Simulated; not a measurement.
# AlB2Sb3: one candidate of a structure search, part 2 of 4

Where does this trial cell of AlB2Sb3 go when cell and atoms are let free?

DFT PBE, scalar-relativistic, plane waves, PAW.

## Step 3: Rough relaxation on the coarse mesh

File input.yaml:

```yaml
crystal:
  lattice:
    - [-1.92651356, 1.92651356, 8.17350481]
    - [1.92651356, -1.92651356, 8.17350481]
    - [1.92651356, 1.92651356, -8.17350481]
  atoms:
    - { symbol: Al, position: [0.0, 0.0, 0.0] }
    - { symbol: B, position: [0.66666667, 0.66666667, 0.0] }
    - { symbol: B, position: [0.33333333, 0.33333333, 0.0] }
    - { symbol: Sb, position: [0.08333333, 0.58333333, 0.5] }
    - { symbol: Sb, position: [0.41666667, 0.91666667, 0.5] }
    - { symbol: Sb, position: [0.75, 0.25, 0.5] }
basis:
  ecutwfc: 420
kpoints:
  mp_grid: { grid: [6, 6, 6] }
hamiltonian:
  xc: pbe
scf:
  occupations: { method: gaussian, width: 0.1 }
  lower_state_search: "off"
output:
  forces: true
  stress: true
  eigenvalues: true
relax:
  adjacent_minimum: "off"
  f_tol: 0.04
  max_steps: 70
  cell: { stress_tol: 0.4 }
```

Run with:

```console
> dft run input.yaml --threads 1 --pin off --max-ram 2560MiB --backend cpu --events-out ev --progress --plain --runs-dir out
```

What it wrote:

```text
Warning: RAYON_NUM_THREADS=1 ignored (pool sized by the plan → 1); use --threads N
basis.fft_grid_basis auto: the FFT boxes are laid along the combinations [[1, 0, 1], [0, 1, 1], [0, 0, 1]] of the cell's own vectors, 3.853, 3.853 and 8.616 Å long. The dense box has 27×27×60 points. Along the cell's own vectors, as sized, it would have 60×60×60, 4.94 times as many. Of the 8 symmetry operations that the crystal satisfies within crystal.symmetry.tolerance (time reversal apart; of a slab, those that keep its plane) the dense box along the cell's own vectors carries 8, and the one as laid loses 6 of those. basis.fft_grid_basis: typed keeps the cell's own vectors: state it where this run's energies or levels are differenced outside the engine with another run's, or held beside a run that keeps those vectors.
Engine: dft, x86_64-unknown-linux-gnu
Pseudopotentials: kind: paw
Pseudopotential: Al, paw, valence charge 3, recommended cutoff 420 eV (normal), Al.paw
Pseudopotential: B, paw, valence charge 3, recommended cutoff 420 eV (normal), B.paw
Pseudopotential: Sb, paw, valence charge 15, recommended cutoff 420 eV (normal), Sb.paw
Functional definition: PBE
  parameter kappa = 0.804
  parameter beta = 0.06672455060314922
  exchange = pbe_x(kappa = kappa, mu = beta*pi^2/3)
  correlation = pbe_c(beta = beta)
Crystal: 6 atoms, lattice volume = 121.342 Å³
Basis set: ecut = 420 eV, 2343 PW (Γ), FFT grids on a1+a3, a2+a3, a3, exchange–correlation on 54×54×120 points (8 copies of the dense FFT grid, shifted against one another)
Bands: 33, of which v1, the nominal top of the filled ones, is band 27 counted from 1 (26 counted from 0)
Symmetry: 8 space group operations
Space group: I-4m2 (ITA 119), of the structure as read, at distance tolerance 5.0e-5 Å
k-points: 30 of 216 (time reversal used)
Non-local potential: Al, projectors of the file, l = 0: 2, l = 1: 2, l = 2: 1
Non-local potential: B, projectors of the file, l = 0: 2, l = 1: 2, l = 2: 1
Non-local potential: Sb, projectors of the file, l = 0: 2, l = 1: 2, l = 2: 2, l = 3: 2
PAW form: soft (Blöchl's): semilocal exchange-correlation on the pseudo side does not see the compensation charge
PAW one-centre angular grid: Al, 110 points (default); XC on 64 Gauss nodes
PAW one-centre angular grid: B, 110 points (default); XC on 64 Gauss nodes
PAW one-centre angular grid: Sb, 590 points (default); XC on 64 Gauss nodes
Initial density: superposition of atomic densities (neutral atoms: chi_scale 0, normalization atom), corrected by the library's trained network
Initial wavefunctions: pseudopotential atomic-orbital guess
Functional: x = pbe(κ = 0.804, μ = 0.2195149727645171), c = pbe(β = 0.06672455060314922)
SCF iter   1: F=—  HF=-20299.240546 eV  |F-HF|=—  |Δ(HF+E_count)|=         —  Δρ=2.33e-3  dr2=1.31e-2  ethr=1.77e-3  ⟨swp⟩=6.4  Hψ=4432  notcnv=0
preconditioner: auto → Resta (q_TF=auto, 2.384 Å⁻¹)  ε∞=4.9  [insulator: Δε(μ)=0.497 eV  Ē_g=8.407 eV  σ=0.100 eV  W_gap=1.00  n_scr=26 (ndim 8)  ℏωp=16.5 eV  f_vac=0.006  D(μ)=0.00/eV (n_scr^D=0)  ε∞_Penn≈4.9]
SCF iter   2: F=—  HF=-20299.236928 eV  |F-HF|=—  |Δ(HF+E_count)|=   3.62e-3  Δρ=1.19e-3  dr2=2.93e-3  ethr=2.43e-5  ⟨swp⟩=2.1  Hψ=2000  notcnv=0
SCF iter   3: F=—  HF=-20299.236788 eV  |F-HF|=—  |Δ(HF+E_count)|=   1.40e-4  Δρ=4.44e-4  dr2=3.83e-4  ethr=5.43e-6  ⟨swp⟩=2.7  Hψ=1567  notcnv=0
SCF iter   4: F=—  HF=-20299.236889 eV  |F-HF|=—  |Δ(HF+E_count)|=   1.01e-4  Δρ=1.81e-4  dr2=7.00e-5  ethr=7.09e-7  ⟨swp⟩=2.1  Hψ=1183  notcnv=0
SCF iter   5: F=—  HF=-20299.236990 eV  |F-HF|=—  |Δ(HF+E_count)|=   1.02e-4  Δρ=4.92e-5  dr2=4.92e-6  ethr=1.30e-7  ⟨swp⟩=2.0  Hψ=1311  notcnv=0
SCF iter   6: F=—  HF=-20299.236996 eV  |F-HF|=—  |Δ(HF+E_count)|=   5.80e-6  Δρ=1.30e-5  dr2=2.92e-7  ethr=9.12e-9  ⟨swp⟩=2.0  Hψ=1310  notcnv=0
SCF iter   7: F=-20299.236996 eV  HF=-20299.236996 eV  |F-HF|=7.80e-9  |Δ(HF+E_count)|=   9.33e-8  Δρ=4.31e-6  dr2=2.05e-8  ethr=1.85e-10  ⟨swp⟩=9.8  Hψ=4523  notcnv=0
SCF 1 converged in 7 iterations: F = -20299.236996 eV  dr2 = 2.05e-8
relax step   1: F+E_penalty+E_count = -20299.23699629 eV  Δ(F+E_penalty+E_count) = +0.000e0 eV  max|allowed force component| = 4.334e0 eV/Å  Δτ_max = 0.0000 Å  P = +10.893 GPa  Ω = 121.342 Å³  (7 SCF iters, dr2 threshold 1.00e-7 eV, accepted)
Crystal: 6 atoms, lattice volume = 126.686 Å³
Basis set: ecut = 420 eV, 2527 PW (Γ), FFT grids on a1+a3, a2+a3, a3, exchange–correlation on 54×54×120 points (8 copies of the dense FFT grid, shifted against one another)
Initial density: handed on by an earlier stage of this run
Initial wavefunctions: those handed on with the density
iter 1 solved again at ethr=2.29e-4 eV; its pass at ethr=3.10e-3 eV (dr2=1.23e-1 eV) is discarded
SCF iter   1: F=—  HF=-20300.559757 eV  |F-HF|=—  |Δ(HF+E_count)|=         —  Δρ=1.11e-2  dr2=1.28e-1  ethr=2.29e-4  ⟨swp⟩=1.0  Hψ=5523  notcnv=0
preconditioner: auto → Resta (q_TF=auto, 2.367 Å⁻¹)  ε∞=4.8  [insulator: Δε(μ)=0.292 eV  Ē_g=8.247 eV  σ=0.100 eV  W_gap=0.96  n_scr=26 (ndim 8)  ℏωp=16.2 eV  f_vac=0.008  D(μ)=0.02/eV (n_scr^D=0)  ε∞_Penn≈4.8]
SCF iter   2: F=—  HF=-20300.537875 eV  |F-HF|=—  |Δ(HF+E_count)|=   2.19e-2  Δρ=5.45e-3  dr2=2.43e-2  ethr=2.29e-4  ⟨swp⟩=2.2  Hψ=1324  notcnv=0
SCF iter   3: F=—  HF=-20300.536968 eV  |F-HF|=—  |Δ(HF+E_count)|=   9.07e-4  Δρ=1.35e-3  dr2=1.98e-3  ethr=4.50e-5  ⟨swp⟩=2.1  Hψ=1176  notcnv=0
SCF iter   4: F=—  HF=-20300.537542 eV  |F-HF|=—  |Δ(HF+E_count)|=   5.74e-4  Δρ=2.40e-4  dr2=1.36e-4  ethr=3.67e-6  ⟨swp⟩=2.1  Hψ=1256  notcnv=0
SCF iter   5: F=—  HF=-20300.537675 eV  |F-HF|=—  |Δ(HF+E_count)|=   1.33e-4  Δρ=9.02e-5  dr2=1.52e-5  ethr=2.52e-7  ⟨swp⟩=2.0  Hψ=1341  notcnv=0
SCF iter   6: F=—  HF=-20300.537685 eV  |F-HF|=—  |Δ(HF+E_count)|=   1.03e-5  Δρ=2.64e-5  dr2=1.21e-6  ethr=2.81e-8  ⟨swp⟩=2.0  Hψ=1653  notcnv=0
SCF iter   7: F=-20300.537686 eV  HF=-20300.537686 eV  |F-HF|=4.75e-8  |Δ(HF+E_count)|=   4.57e-7  Δρ=6.90e-6  dr2=6.43e-8  ethr=1.11e-9  ⟨swp⟩=7.1  Hψ=4295  notcnv=0
SCF 2 converged in 7 iterations: F = -20300.537686 eV  dr2 = 6.43e-8
relax step   2: F+E_penalty+E_count = -20300.53768571 eV  Δ(F+E_penalty+E_count) = -1.301e0 eV  max|allowed force component| = 9.806e-1 eV/Å  Δτ_max = 0.1949 Å  P = +3.789 GPa  Ω = 126.686 Å³  energy of the carried Pulay correction = -2.324e-3 eV  (7 SCF iters, dr2 threshold 6.00e-7 eV, accepted)
Crystal: 6 atoms, lattice volume = 130.116 Å³
Basis set: ecut = 420 eV, 2569 PW (Γ), FFT grids on a1+a3, a2+a3, a3, exchange–correlation on 54×54×120 points (8 copies of the dense FFT grid, shifted against one another)
iter 1 solved again at ethr=1.22e-4 eV; its pass at ethr=3.10e-3 eV (dr2=6.59e-2 eV) is discarded
SCF iter   1: F=—  HF=-20300.755545 eV  |F-HF|=—  |Δ(HF+E_count)|=         —  Δρ=6.74e-3  dr2=6.72e-2  ethr=1.22e-4  ⟨swp⟩=1.3  Hψ=6136  notcnv=0
preconditioner: auto → Resta (q_TF=auto, 2.356 Å⁻¹)  ε∞=4.9  [insulator: Δε(μ)=0.278 eV  Ē_g=8.100 eV  σ=0.100 eV  W_gap=0.95  n_scr=26 (ndim 8)  ℏωp=15.9 eV  f_vac=0.008  D(μ)=0.03/eV (n_scr^D=0)  ε∞_Penn≈4.9]
SCF iter   2: F=—  HF=-20300.746675 eV  |F-HF|=—  |Δ(HF+E_count)|=   8.87e-3  Δρ=3.40e-3  dr2=1.19e-2  ethr=1.22e-4  ⟨swp⟩=2.0  Hψ=1083  notcnv=0
SCF iter   3: F=—  HF=-20300.746797 eV  |F-HF|=—  |Δ(HF+E_count)|=   1.22e-4  Δρ=9.75e-4  dr2=1.11e-3  ethr=2.20e-5  ⟨swp⟩=2.0  Hψ=1186  notcnv=0
SCF iter   4: F=—  HF=-20300.747103 eV  |F-HF|=—  |Δ(HF+E_count)|=   3.05e-4  Δρ=1.82e-4  dr2=8.57e-5  ethr=2.05e-6  ⟨swp⟩=2.0  Hψ=1264  notcnv=0
SCF iter   5: F=—  HF=-20300.747187 eV  |F-HF|=—  |Δ(HF+E_count)|=   8.42e-5  Δρ=6.78e-5  dr2=9.41e-6  ethr=1.59e-7  ⟨swp⟩=2.0  Hψ=1314  notcnv=0
SCF iter   6: F=—  HF=-20300.747195 eV  |F-HF|=—  |Δ(HF+E_count)|=   7.87e-6  Δρ=1.98e-5  dr2=7.48e-7  ethr=1.74e-8  ⟨swp⟩=2.5  Hψ=1610  notcnv=0
SCF iter   7: F=-20300.747195 eV  HF=-20300.747195 eV  |F-HF|=3.33e-8  |Δ(HF+E_count)|=   4.97e-7  Δρ=5.74e-6  dr2=4.99e-8  ethr=1.11e-9  ⟨swp⟩=6.9  Hψ=4192  notcnv=0
SCF 3 converged in 7 iterations: F = -20300.747195 eV  dr2 = 4.99e-8
relax step   3: F+E_penalty+E_count = -20300.74719529 eV  Δ(F+E_penalty+E_count) = -2.095e-1 eV  max|allowed force component| = 7.402e-2 eV/Å  Δτ_max = 0.0896 Å  P = +0.813 GPa  Ω = 130.116 Å³  energy of the carried Pulay correction = -3.763e-3 eV  (7 SCF iters, dr2 threshold 6.00e-7 eV, accepted)
Crystal: 6 atoms, lattice volume = 131.468 Å³
Basis set: ecut = 420 eV, 2553 PW (Γ), FFT grids on a1+a3, a2+a3, a3, exchange–correlation on 54×54×120 points (8 copies of the dense FFT grid, shifted against one another)
iter 1 solved again at ethr=7.14e-6 eV; its pass at ethr=3.10e-3 eV (dr2=3.86e-3 eV) is discarded
SCF iter   1: F=—  HF=-20300.765771 eV  |F-HF|=—  |Δ(HF+E_count)|=         —  Δρ=1.43e-3  dr2=3.93e-3  ethr=7.14e-6  ⟨swp⟩=1.8  Hψ=5881  notcnv=0
preconditioner: auto → Resta (q_TF=auto, 2.352 Å⁻¹)  ε∞=4.9  [insulator: Δε(μ)=0.277 eV  Ē_g=8.049 eV  σ=0.100 eV  W_gap=0.95  n_scr=26 (ndim 8)  ℏωp=15.9 eV  f_vac=0.005  D(μ)=0.02/eV (n_scr^D=0)  ε∞_Penn≈4.9]
SCF iter   2: F=—  HF=-20300.765064 eV  |F-HF|=—  |Δ(HF+E_count)|=   7.07e-4  Δρ=6.67e-4  dr2=7.03e-4  ethr=7.14e-6  ⟨swp⟩=2.0  Hψ=1199  notcnv=0
SCF iter   3: F=—  HF=-20300.765042 eV  |F-HF|=—  |Δ(HF+E_count)|=   2.16e-5  Δρ=2.17e-4  dr2=7.01e-5  ethr=1.30e-6  ⟨swp⟩=2.0  Hψ=1247  notcnv=0
SCF iter   4: F=—  HF=-20300.765119 eV  |F-HF|=—  |Δ(HF+E_count)|=   7.62e-5  Δρ=4.36e-5  dr2=3.75e-6  ethr=1.30e-7  ⟨swp⟩=2.0  Hψ=1336  notcnv=0
SCF iter   5: F=-20300.765121 eV  HF=-20300.765121 eV  |F-HF|=2.75e-7  |Δ(HF+E_count)|=   2.54e-6  Δρ=1.33e-5  dr2=2.84e-7  ethr=1.11e-9  ⟨swp⟩=7.2  Hψ=4678  notcnv=0
SCF 4 converged in 5 iterations: F = -20300.765121 eV  dr2 = 2.84e-7
relax step   4: F+E_penalty+E_count = -20300.76512134 eV  Δ(F+E_penalty+E_count) = -1.793e-2 eV  max|allowed force component| = 5.226e-2 eV/Å  Δτ_max = 0.0083 Å  P = +0.093 GPa  Ω = 131.468 Å³  energy of the carried Pulay correction = -4.320e-3 eV  (5 SCF iters, dr2 threshold 6.00e-7 eV, accepted)
Crystal: 6 atoms, lattice volume = 131.644 Å³
iter 1 solved again at ethr=1.27e-7 eV; its pass at ethr=3.10e-3 eV (dr2=6.84e-5 eV) is discarded
SCF iter   1: F=—  HF=-20300.765242 eV  |F-HF|=—  |Δ(HF+E_count)|=         —  Δρ=2.65e-4  dr2=7.81e-5  ethr=1.27e-7  ⟨swp⟩=3.0  Hψ=5057  notcnv=0
preconditioner: auto → Resta (q_TF=auto, 2.352 Å⁻¹)  ε∞=4.9  [insulator: Δε(μ)=0.247 eV  Ē_g=8.042 eV  σ=0.100 eV  W_gap=0.92  n_scr=26 (ndim 8)  ℏωp=15.9 eV  f_vac=0.005  D(μ)=0.03/eV (n_scr^D=0)  ε∞_Penn≈4.9]
SCF iter   2: F=—  HF=-20300.765285 eV  |F-HF|=—  |Δ(HF+E_count)|=   4.32e-5  Δρ=1.32e-4  dr2=1.68e-5  ethr=1.27e-7  ⟨swp⟩=2.1  Hψ=1189  notcnv=0
SCF iter   3: F=—  HF=-20300.765284 eV  |F-HF|=—  |Δ(HF+E_count)|=   7.99e-7  Δρ=3.33e-5  dr2=1.47e-6  ethr=3.11e-8  ⟨swp⟩=2.0  Hψ=1137  notcnv=0
SCF iter   4: F=-20300.765284 eV  HF=-20300.765284 eV  |F-HF|=3.68e-8  |Δ(HF+E_count)|=   3.72e-7  Δρ=6.83e-6  dr2=1.21e-7  ethr=3.16e-10  ⟨swp⟩=5.2  Hψ=4626  notcnv=0
SCF 5 converged in 4 iterations: F = -20300.765284 eV  dr2 = 1.21e-7
relax step   5: F+E_penalty+E_count = -20300.76528447 eV  Δ(F+E_penalty+E_count) = -1.631e-4 eV  max|allowed force component| = 1.265e-2 eV/Å  Δτ_max = 0.0047 Å  P = -0.017 GPa  Ω = 131.644 Å³  energy of the carried Pulay correction = -4.392e-3 eV  (4 SCF iters, dr2 threshold 1.71e-7 eV, accepted)
Basis set: ecut = 420 eV, 2553 PW (Γ), FFT grids on a1+a3, a2+a3, a3, exchange–correlation on 54×54×128 points (8 copies of the dense FFT grid, shifted against one another)
Initial wavefunctions: pseudopotential atomic-orbital guess (no wavefunctions were taken with the density)
iter 1 solved again at ethr=6.42e-7 eV; its pass at ethr=3.10e-3 eV (dr2=3.46e-4 eV) is discarded
SCF iter   1: F=—  HF=-20300.770712 eV  |F-HF|=—  |Δ(HF+E_count)|=         —  Δρ=1.10e-4  dr2=2.00e-6  ethr=6.42e-7  ⟨swp⟩=2.9  Hψ=6655  notcnv=0
preconditioner: auto → Resta (q_TF=auto, 2.352 Å⁻¹)  ε∞=4.9  [insulator: Δε(μ)=0.247 eV  Ē_g=8.041 eV  σ=0.100 eV  W_gap=0.92  n_scr=26 (ndim 8)  ℏωp=15.9 eV  f_vac=0.005  D(μ)=0.03/eV (n_scr^D=0)  ε∞_Penn≈4.9]
SCF iter   2: F=—  HF=-20300.770769 eV  |F-HF|=—  |Δ(HF+E_count)|=   5.71e-5  Δρ=5.80e-5  dr2=5.23e-7  ethr=3.70e-9  ⟨swp⟩=2.8  Hψ=1984  notcnv=0
SCF iter   3: F=—  HF=-20300.770775 eV  |F-HF|=—  |Δ(HF+E_count)|=   6.30e-6  Δρ=6.95e-6  dr2=2.31e-8  ethr=9.68e-10  ⟨swp⟩=2.0  Hψ=1355  notcnv=0
SCF iter   4: F=-20300.770775 eV  HF=-20300.770775 eV  |F-HF|=2.09e-9  |Δ(HF+E_count)|=   7.79e-8  Δρ=1.22e-6  dr2=2.91e-9  ethr=7.11e-12  ⟨swp⟩=7.1  Hψ=4195  notcnv=0
SCF 6 converged in 4 iterations: F = -20300.770775 eV  dr2 = 2.91e-9
relax step   6: F+E_penalty+E_count = -20300.77077516 eV  Δ(F+E_penalty+E_count) = -5.491e-3 eV  max|allowed force component| = 1.223e-2 eV/Å  Δτ_max = 0.0000 Å  P = +0.011 GPa  Ω = 131.644 Å³  stress off target by 3.09e-2 GPa  SCF on the basis re-selected at this cell (its energy is not comparable with the rows above)  (4 SCF iters)
basis re-selected at this cell: Δ(F+E_penalty+E_count) = -5.491e-3 eV, ΔP = +0.027 GPa vs the last step (what re-selecting the basis moved, of the pressure what is left beyond the Pulay correction that the steps carried, after the strain that the cell walked since its last selection, with what the two solves' SCF thresholds leave and, on support functions, any second-order correction that the steps lacked; it is no measure of the basis error at this ecutwfc). The dense FFT grid was sized anew with the basis: this SCF ran on 27×27×64 points, the steps before it on 27×27×60, so part of this shift can come from that change (see relax.cell in the input reference). This SCF's stress stands 3.09e-2 GPa from its target on what of the cell is left free (relax.cell.stress_tol is 4.00e-1 GPa) and its largest allowed force component is 1.22e-2 eV/Å (relax.f_tol is 4.00e-2 eV/Å): within both
SCF converged after 4 iterations
Free energy (F): -20300.770775 eV
Harris-Foulkes:  -20300.770775 eV  (|F-HF|=2.09e-9)
Internal energy: -20300.770610 eV  (E = F + TS)
E sigma→0 (E₀):  -20300.770693 eV
Entropy (-TS):   -0.000165 eV (-0.027 meV/atom)
Fermi energy:    9.105908 eV
--- Per-component energies (eV) ---
  E_band       = -530.593174
  E_kinetic    = 734.351500
  E_local      = -5410.710089  (includes V_loc(G=0)·N_el)
  E_nonlocal   = 1127.164704
  E_hartree    = 2456.987497
  E_xc         = -515.741476
  E_vxc        = -389.667902  (∫ρ·V_xc dr)
  E_paw        = -14358.164342  (= ΣΔE_a)
  E_vpaw       = -1505.707634  (= ΣTr[D̂ρ^β])
  E_aug_tail   = -0.000011  (compensation charges beyond the density's cutoff)
  E_ewald      = -4334.658392
  E_smearing   = -0.000165  (= −TS)
  E_closure    = -0.000000  (closes the sum)
  Σ components = -20300.770775   (vs F -20300.770775, Δ=0.00e0)
--- Forces (eV/Å), atoms counted from 1 ---
  atom   1  Al     0.00000000     0.00000000     0.00000000
  atom   2  B      0.00000000    -0.00000000     0.00187496
  atom   3  B      0.00000000     0.00000000    -0.00187496
  atom   4  Sb    -0.00000000     0.00000000    -0.01223237
  atom   5  Sb    -0.00000000    -0.00000000     0.01223237
  atom   6  Sb    -0.00000000    -0.00000000    -0.00000000
  max |Σ_I F_I| component: 1.91e-17 eV/Å
--- Stress (GPa, compression-positive) ---
        0.000541       0.000000       0.000000
        0.000000       0.000541       0.000000
        0.000000       0.000000       0.030916
  P = ⅓ Tr σ = 0.0107 GPa (0.107 kbar)
--- Band table (eV; the first three rows and the last of 30) ---
  k-point 0: bands = ["-20.5642", "-20.5642", "-20.5602", "-20.5551", "-20.5181", "-20.2110", "-20.2102", "-20.2097", "-20.2097", "-20.1894", "-20.1894", "-20.1749", "-20.1745", "-20.1606", "-20.1601", "-4.0086", "-2.3898", "-1.6255", "3.1078", "3.5800", "5.3594", "5.3594", "6.4601", "6.4601", "8.4257", "8.9715", "8.9715", "9.2186", "9.3825", "10.1196", "10.5260", "11.3056", "11.3056"]
  k-point 1: bands = ["-20.5653", "-20.5651", "-20.5579", "-20.5484", "-20.5201", "-20.2112", "-20.2107", "-20.2059", "-20.2054", "-20.1910", "-20.1901", "-20.1712", "-20.1708", "-20.1624", "-20.1619", "-3.5457", "-2.0246", "-1.3526", "2.5660", "2.9663", "4.7111", "4.8403", "5.9493", "5.9495", "6.8664", "7.3290", "7.7154", "10.3490", "10.9362", "11.1686", "11.5968", "12.0069", "12.1404"]
  k-point 2: bands = ["-20.5673", "-20.5671", "-20.5537", "-20.5350", "-20.5242", "-20.2135", "-20.2117", "-20.1974", "-20.1970", "-20.1940", "-20.1910", "-20.1662", "-20.1660", "-20.1631", "-20.1629", "-2.2231", "-1.1279", "-0.8704", "1.5117", "2.1879", "3.5852", "4.0153", "4.2576", "5.7933", "5.9839", "6.3684", "6.4257", "9.5008", "10.1212", "10.1275", "11.0509", "13.6604", "13.6844"]
  k-point 29: bands = ["-20.5642", "-20.5642", "-20.5602", "-20.5551", "-20.5181", "-20.2110", "-20.2102", "-20.2097", "-20.2097", "-20.1894", "-20.1894", "-20.1747", "-20.1746", "-20.1607", "-20.1600", "-3.8659", "-2.9985", "-0.6962", "1.4760", "5.2609", "5.2609", "6.0005", "6.4325", "6.8284", "6.8284", "8.3260", "8.3260", "9.3555", "9.4937", "10.2124", "10.4584", "11.9450", "12.4057"]
--- Relaxed structure (5 steps of the walk, 5 accepted, 1 SCFs on fresh bases) ---
  F+E_penalty+E_count = -20300.77077516 eV   max|allowed force component| = 1.223e-2 eV/Å   (the final SCF, on the basis selected at the relaxed cell)
  cell:  # Å, volume = 131.6440 Å³
    - [-1.961244526149571, 1.961244526149571, 8.556133299041958]
    - [1.961244526149571, -1.961244526149571, 8.556133299041958]
    - [1.961244526149571, 1.961244526149571, -8.556133299041958]
  atoms:
    - { symbol: Al, position: [-7.163012523414324e-19, -7.163012523414323e-19, 1.0166190167122624e-34] }
    - { symbol: B, position: [0.6758134260252727, 0.6758134260252727, -9.53208835308508e-34] }
    - { symbol: B, position: [0.32418657397472733, 0.32418657397472733, 6.488290937126279e-34] }
    - { symbol: Sb, position: [0.10098547806208014, 0.6009854780620801, 0.5] }
    - { symbol: Sb, position: [0.3990145219379198, 0.8990145219379198, 0.5] }
    - { symbol: Sb, position: [0.75, 0.24999999999999997, 0.5] }
```

It took 2.4 min on 1 thread of Intel Xeon at 2.50GHz (Skylake/Cascade Lake), shared host; peak memory 0.43 GiB.

Relaxation path:

| step | E - E(step 1) (eV/cell) | largest force component (eV/Å) | pressure (GPa) | volume (Å³) |
| --- | --- | --- | --- | --- |
| 1 | 0.0000 | 4.3344 | 10.89 | 121.34 |
| 2 | -1.3007 | 0.9806 | 3.79 | 126.69 |
| 3 | -1.5102 | 0.0740 | 0.81 | 130.12 |
| 4 | -1.5281 | 0.0523 | 0.09 | 131.47 |
| 5 | -1.5283 | 0.0126 | -0.02 | 131.64 |
| 6 | -1.5338 | 0.0122 | 0.01 | 131.64 |

Step 1 is the start. Step 6 repeats the geometry before it on a plane-wave basis chosen anew for that cell, so its energy need not be comparable with the rows above.

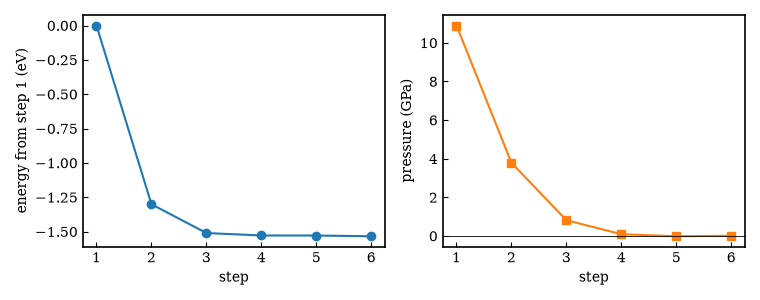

Energy and pressure along the relaxation.

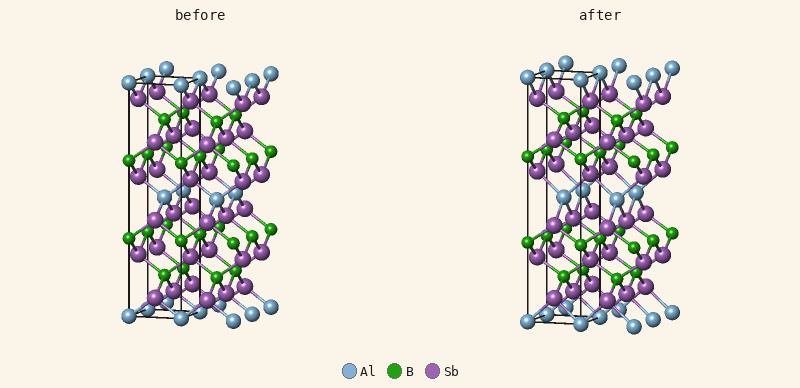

Before and after, at one scale.

Lengths and angles in the start's conventional setting:

|  | before | after | change |
| --- | --- | --- | --- |
| a (Å) | 3.853 | 3.922 | +1.8 % |
| b (Å) | 3.853 | 3.922 | +1.8 % |
| c (Å) | 16.347 | 17.112 | +4.7 % |
| volume (Å³/atom) | 20.22 | 21.94 | +8.5 % |
| shortest distance (Å) | 2.359 | 2.336 | -1.0 % |
| space group (0.01 Å) | I-4m2 | I-4m2 | same |

Forces and stress were held to the start's 8 operations: a distortion of lower symmetry was not tested.

(Continued in part 3 of 4.)
